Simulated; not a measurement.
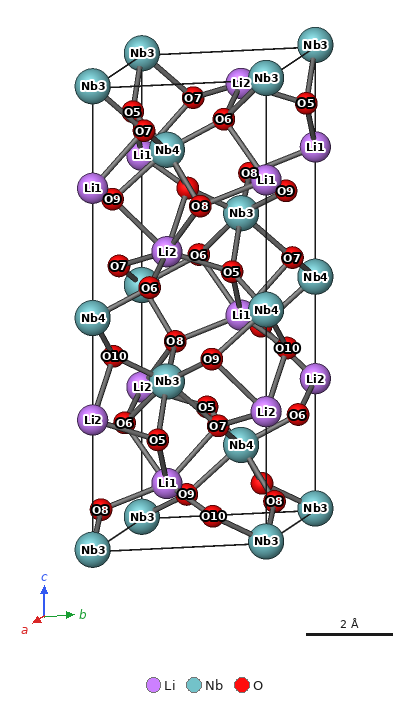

Figure 1. The structure as given in the input (ball-and-stick view of the cell 3 times as large as that of the calculation, set on its symmetry axes, seen slightly off an axis; atoms are numbered from 1 in the order of the input).

# Run report: LiNbO₃, single-point calculation

- system: LiNbO₃ (R3c, 10 atoms in the cell)
- method: DFT, PBE, plane waves, PAW, no spin polarisation

The structure derives from an entry of the Crystallography Open Database. Some settings of this run were made unusual or wrong on purpose. Figures and captions count atoms from 1; the log counts them from 0 in places.

## The input
```yaml
crystal:
  lattice:
    - [2.08924627, 1.2062269, 3.67861333]
    - [-2.08924627, 1.2062269, 3.67861333]
    - [0.0, -2.4124538, 3.67861333]
  atoms:
    - { symbol: Li, position: [0.2155876619, 0.2155876619, 0.2155876619] }
    - { symbol: Li, position: [0.7155876619, 0.7155876619, 0.7155876619] }
    - { symbol: Nb, position: [-0.0044456697, -0.0044456697, -0.0044456697] }
    - { symbol: Nb, position: [0.4955543303, 0.4955543303, 0.4955543303] }
    - { symbol: O, position: [0.1389404192, 0.3839670278, 0.7747506987] }
    - { symbol: O, position: [0.7747506987, 0.1389404192, 0.3839670278] }
    - { symbol: O, position: [0.3839670278, 0.7747506987, 0.1389404192] }
    - { symbol: O, position: [0.8839670278, 0.6389404192, 0.2747506987] }
    - { symbol: O, position: [0.2747506987, 0.8839670278, 0.6389404192] }
    - { symbol: O, position: [0.6389404192, 0.2747506987, 0.8839670278] }
basis:
  ecutwfc: 420
kpoints:
  mp_grid: { grid: [6, 6, 6] }
hamiltonian:
  xc: pbe
scf:
  occupations: { method: gaussian, width: 0.05 }
  max_iter: 60
output:
  forces: true
  eigenvalues: true
  stress: true
```

Launched with:
```bash
dft run input.yaml --threads 2 --pin off --max-ram 5120MiB --backend cpu --events-out ev --progress --plain --runs-dir out
```

## The program's output
```
Engine: dft, x86_64-unknown-linux-gnu
Pseudopotentials: kind: paw
Pseudopotential: Li, paw, valence charge 3, recommended cutoff 420 eV (normal), Li.paw
Pseudopotential: Nb, paw, valence charge 13, recommended cutoff 420 eV (normal), Nb.paw
Pseudopotential: O, paw, valence charge 6, recommended cutoff 420 eV (normal), O.paw
Functional definition: PBE
  parameter kappa = 0.804
  parameter beta = 0.06672455060314922
  exchange = pbe_x(kappa = kappa, mu = beta*pi^2/3)
  correlation = pbe_c(beta = beta)
Crystal: 10 atoms, lattice volume = 55.623 Å³
Basis set: ecut = 420 eV, 1087 PW (Γ), exchange–correlation on 60×60×60 points (8 copies of the dense FFT grid, shifted against one another)
Bands: 44, of which v1, the nominal top of the filled ones, is band 34 counted from 1 (33 counted from 0)
Symmetry: 6 space group operations
Space group: R3c (ITA 161), of the structure as read, at distance tolerance 3.8e-5 Å
k-points: 32 of 216 (time reversal used)
Non-local potential: Li, projectors of the file, l = 0: 3, l = 1: 2, l = 2: 1
Non-local potential: Nb, projectors of the file, l = 0: 3, l = 1: 2, l = 2: 2, l = 3: 1
Non-local potential: O, projectors of the file, l = 0: 2, l = 1: 2, l = 2: 1
PAW form: soft (Blöchl's): semilocal exchange-correlation on the pseudo side does not see the compensation charge
PAW one-centre angular grid: Li, 110 points (default); XC on 64 Gauss nodes
PAW one-centre angular grid: Nb, 590 points (default); XC on 64 Gauss nodes
PAW one-centre angular grid: O, 110 points (default); XC on 64 Gauss nodes
Initial density: superposition of atomic densities (neutral atoms: chi_scale 0, normalization atom), corrected by the library's trained network
Initial wavefunctions: pseudopotential atomic-orbital guess
Functional: x = pbe(κ = 0.804, μ = 0.2195149727645171), c = pbe(β = 0.06672455060314922)
SCF iter   1: F=—  HF=-12879.848495 eV  |F-HF|=—  |Δ(HF+E_count)|=         —  Δρ=3.01e-2  dr2=4.12e-1  ethr=1.77e-3  ⟨swp⟩=8.0  Hψ=6738  notcnv=0  defer=36
preconditioner: auto → none  [insulator: Δε(μ)=4.151 eV  Ē_g=22.536 eV  σ=0.050 eV  W_gap=1.00  n_scr=14 (ndim 8)  ℏωp=38.6 eV  f_vac=0.001  D(μ)=0.00/eV (n_scr^D=0)  ε∞_Penn≈3.9]
SCF iter   2: F=—  HF=-12879.731804 eV  |F-HF|=—  |Δ(HF+E_count)|=   1.17e-1  Δρ=1.27e-2  dr2=5.02e-2  ethr=6.07e-4  ⟨swp⟩=2.5  Hψ=2492  notcnv=0  defer=104
SCF iter   3: F=—  HF=-12879.726533 eV  |F-HF|=—  |Δ(HF+E_count)|=   5.27e-3  Δρ=2.33e-3  dr2=1.00e-3  ethr=7.39e-5  ⟨swp⟩=2.0  Hψ=2212  notcnv=0  defer=104
SCF iter   4: F=—  HF=-12879.727066 eV  |F-HF|=—  |Δ(HF+E_count)|=   5.33e-4  Δρ=5.58e-4  dr2=7.21e-5  ethr=1.47e-6  ⟨swp⟩=2.0  Hψ=2281  notcnv=0  defer=40
automatic band count: iteration 4 solves 42 bands in place of 44: the levels show a gap, and the empty bands left out lie too high to hold charge; the band table lists the bands solved (type scf.n_extra_bands for more)
SCF iter   5: F=—  HF=-12879.727105 eV  |F-HF|=—  |Δ(HF+E_count)|=   3.85e-5  Δρ=1.08e-4  dr2=2.03e-6  ethr=1.06e-7  ⟨swp⟩=2.0  Hψ=2287  notcnv=0  defer=40
SCF iter   6: F=-12879.727107 eV  HF=-12879.727107 eV  |F-HF|=4.12e-8  |Δ(HF+E_count)|=   1.94e-6  Δρ=1.86e-5  dr2=8.67e-8  ethr=1.47e-10  ⟨swp⟩=11.0  Hψ=6571  notcnv=0
SCF 1 converged in 6 iterations: F = -12879.727107 eV  dr2 = 8.67e-8
  greatest PAW one-centre occupation: 1.010 electrons in one spin orbital (limit 2), on the Nb atom at site 3 (counted from 0), in its partial waves of l = 1
```

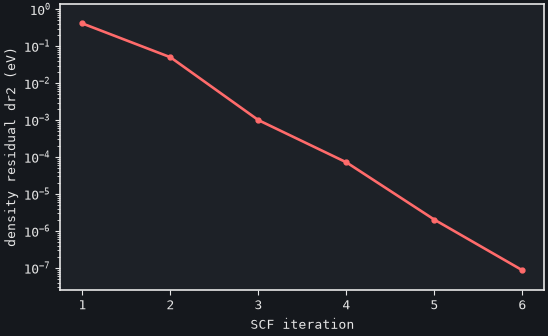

Figure 2. Convergence of the self-consistent field: density residual dr2 against the SCF iteration. The residual falls at every step.

```
SCF converged after 6 iterations
Free energy (F): -12879.727107 eV
Harris-Foulkes:  -12879.727107 eV  (|F-HF|=4.12e-8)
Internal energy: -12879.727107 eV  (E = F + TS)
E sigma→0 (E₀):  -12879.727107 eV
Fermi energy:    23.221945 eV
--- Per-component energies (eV) ---
  E_band       = 214.113398
  E_kinetic    = 2135.549345
  E_local      = -3014.031230  (includes V_loc(G=0)·N_el)
  E_nonlocal   = 494.587320
  E_hartree    = 1093.653904
  E_xc         = -869.715924
  E_vxc        = -1091.425829  (∫ρ·V_xc dr)
  E_paw        = -7170.783787  (= ΣΔE_a)
  E_vpaw       = -497.899681  (= ΣTr[D̂ρ^β])
  E_aug_tail   = 0.016420  (compensation charges beyond the density's cutoff)
  E_ewald      = -5549.003155
  E_smearing   = -0.000000  (= −TS)
  E_closure    = -0.000000  (closes the sum)
  Σ components = -12879.727107   (vs F -12879.727107, Δ=0.00e0)
--- Forces (eV/Å), atoms counted from 1 ---
  atom   1  Li    -0.00000000     0.00000000     0.10600997
  atom   2  Li     0.00000000     0.00000000     0.10600997
  atom   3  Nb    -0.00000000     0.00000000     7.55209738
  atom   4  Nb    -0.00000000     0.00000000     7.55209738
  atom   5  O    -14.10801073   -13.51180323    -2.55263887
  atom   6  O     18.75557021    -5.46199407    -2.55263887
  atom   7  O     -4.64755949    18.97379730    -2.55263887
  atom   8  O     14.10801073   -13.51180323    -2.55263887
  atom   9  O      4.64755949    18.97379730    -2.55263887
  atom  10  O    -18.75557021    -5.46199407    -2.55263887
  max |Σ_I F_I| component: 3.81e-4 eV/Å
--- Stress (GPa, compression-positive) ---
      544.578717       0.000000      -0.000000
        0.000000     544.578717      -0.000000
       -0.000000      -0.000000     471.431695
  P = ⅓ Tr σ = 520.1964 GPa (5201.964 kbar)
--- Band table (eV; the first three rows and the last of 32) ---
  k-point 0: bands = ["-33.4135", "-33.0387", "-24.0575", "-24.0180", "-12.7458", "-12.7458", "-12.1467", "-11.3462", "-11.3462", "-10.3018", "-0.4840", "-0.4840", "0.0313", "4.9455", "6.2222", "6.2222", "9.7212", "9.7212", "10.7843", "11.0270", "11.0270", "15.5943", "15.7465", "16.0659", "16.0659", "16.7166", "16.7166", "16.8648", "17.4392", "17.6493", "17.6493", "19.8565", "19.8565", "19.9841", "25.3584", "25.3584", "26.2756", "29.4440", "29.4440", "29.4452", "30.9263", "31.7640"]
  k-point 1: bands = ["-33.3871", "-33.0628", "-24.0602", "-24.0230", "-12.6997", "-12.6757", "-12.0388", "-11.4826", "-11.4728", "-10.4530", "-0.1577", "-0.1171", "0.4565", "4.6725", "5.5415", "5.8248", "9.5335", "9.6318", "10.1915", "12.2335", "12.4569", "14.7711", "14.8955", "15.1623", "15.7565", "16.6492", "16.9755", "17.1277", "17.5197", "17.7408", "17.9132", "19.8367", "19.9792", "20.1438", "25.3149", "25.3267", "26.5706", "28.7728", "29.5108", "29.5277", "31.0617", "32.2243"]
  k-point 2: bands = ["-33.3161", "-33.1292", "-24.0619", "-24.0369", "-12.5300", "-12.4714", "-11.8223", "-11.8019", "-11.7272", "-10.8392", "0.7958", "0.8802", "1.5616", "3.6838", "4.0353", "4.6860", "9.8962", "10.1015", "10.6773", "12.8900", "13.3539", "13.3773", "14.1050", "14.4957", "15.7953", "16.4488", "17.0293", "17.1161", "17.5727", "17.6313", "18.4212", "19.5734", "19.8658", "20.0095", "25.5125", "25.7796", "27.2952", "27.6509", "29.1207", "29.1616", "31.3852", "32.4319"]
  k-point 31: bands = ["-33.2252", "-33.2252", "-24.0476", "-24.0476", "-12.1385", "-12.1385", "-12.1385", "-12.1385", "-11.3602", "-11.3602", "2.2622", "2.2622", "2.2622", "2.2622", "2.7173", "2.7173", "11.7657", "11.7657", "11.7657", "11.7657", "11.9958", "11.9958", "15.3549", "15.3549", "15.3549", "15.3549", "16.4331", "16.4331", "18.2419", "18.2419", "18.2419", "18.2419", "19.4431", "19.4431", "27.6471", "27.6471", "28.4833", "28.4833", "28.4833", "28.4833", "31.7375", "31.7375"]
```

## What the run reported

```tsv
quantity	value
outcome	converged
space group (tolerance 0.01 Å)	R3c (161)
electrons treated	68
free energy	−12879.7271 eV
Fermi energy	23.222 eV
gap on the k-point mesh	3.94 eV
pressure	520.20 GPa
largest force (length of the vector)	19.701 eV/Å
hardware	2 threads of AMD EPYC (Zen 3), 32 GiB of memory available, shared host
wall time	4 s (CPU time 7.6 s)
peak memory	0.39 GiB
```

## What went wrong

The input was spoiled on purpose: a lattice far too small (`crystal.lattice`). The atoms are squeezed together and the pressure is enormous. The program still converged, but the numbers can't be taken as results for the intended system.
